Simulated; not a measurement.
# How the field shapes the ⁷¹Ga line of GaPO₄

GaPO₄ in the tetragonal space group I4̄. The field gradients at the nuclei come from a PBEsol calculation by the program. ⁷¹Ga has spin 3/2. Drawn is its central transition under fast spinning, to second order in the quadrupolar coupling, with 0.25 ppm of broadening; dotted lines mark the isotropic shift.

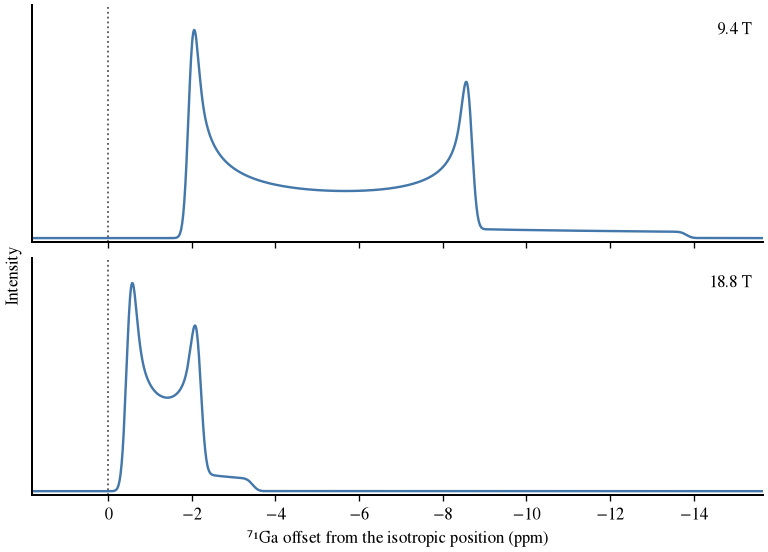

| site | neighbours | atoms in the computed cell | C_Q (MHz) | η |
| --- | --- | --- | --- | --- |
| Ga | four O at 1.83 Å | 1 | 1.82 | 0.00 |

One site gives one such line: its steps and horns come from crystallites in all orientations, not from several sites. The second-order effect pulls the line to the right of its isotropic position, the centre of gravity of Ga by 5.5 ppm at 9.4 T and by 1.4 ppm at 18.8 T. In ppm it falls with the square of the field, so the line also narrows by the same factor, 4.0. NMR of GaPO₄ has been measured on another structure (P3₁21).

The run (SCF and fields at the nuclei, PBEsol, GaPO4, 6 atoms, k-mesh 5×5×5, cutoff 420 eV) took 1.1 s on 4 threads of Intel Xeon Platinum 8488C (Sapphire Rapids), shared host.
